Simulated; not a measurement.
# Atoms in CoSb₂O₆

CoSb₂O₆, tetragonal, space group P4₂/mnm (No. 136), a = 4.661 Å and c = 9.378 Å. The picture shows the structure after relaxing cell and atoms with PBEsol.

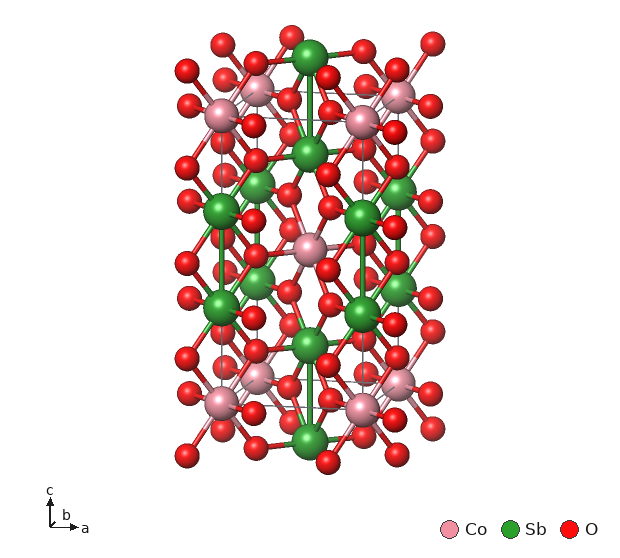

Atoms beyond the cell are drawn where they complete the neighbours of those inside.

## Exercises

1. By how many O atoms is Co surrounded, and in which shape?
2. How many O or Sb atoms surround each Sb, and how far away?
3. And seen from O: to which atoms is it bound?

## Answers

1. Six O, at the corners of a distorted octahedron, 2.01–2.04 Å away.
2. Six O and one Sb, six at 2.00–2.03 Å and one at 3.14 Å.
3. To one Co and two Sb.

Whether CoSb₂O₆ takes this structure at room conditions isn't tested here.

Cost of the run (cell relaxation, PBEsol, spin-polarised, CoSb2O6, 18 atoms, k-mesh 8×8×4, cutoff 420 eV): 4.2 min of wall time on 4 threads of Intel Xeon Platinum 8259CL at 2.50GHz (Skylake/Cascade Lake), shared host.
